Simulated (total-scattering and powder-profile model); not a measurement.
# G(r) of MgAl₂Ge₂ with X-rays and with neutrons

MgAl₂Ge₂ in the trigonal space group P3̄m1; a = 4.094 Å and c = 6.754 Å (computed by DFT). Both functions were computed from this structure, cut at Q = 24 Å⁻¹.

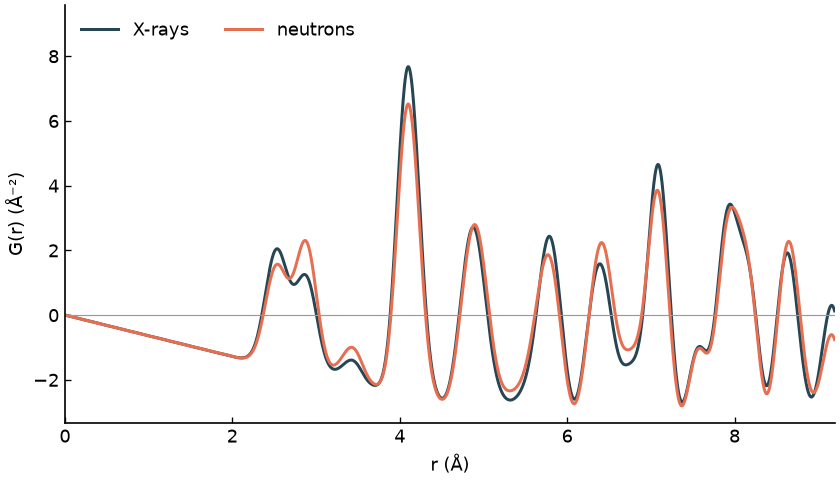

Every pair of atoms contributes at the same distance to both curves, but not with the same weight, since it counts by the product of what both atoms scatter. Mg–Mg pairs, nearest at 4.09 Å, have a weight of 0.35 with X-rays and 0.88 with neutrons (1 would be a pair of average scatterers). X-rays weigh atoms by their electrons (Ge 32, Al 13 and Mg 12), neutrons by nuclear scattering lengths (Ge 8.2 fm, Al 3.4 fm and Mg 5.4 fm). Whether MgAl₂Ge₂ takes this structure at room conditions isn't tested here.
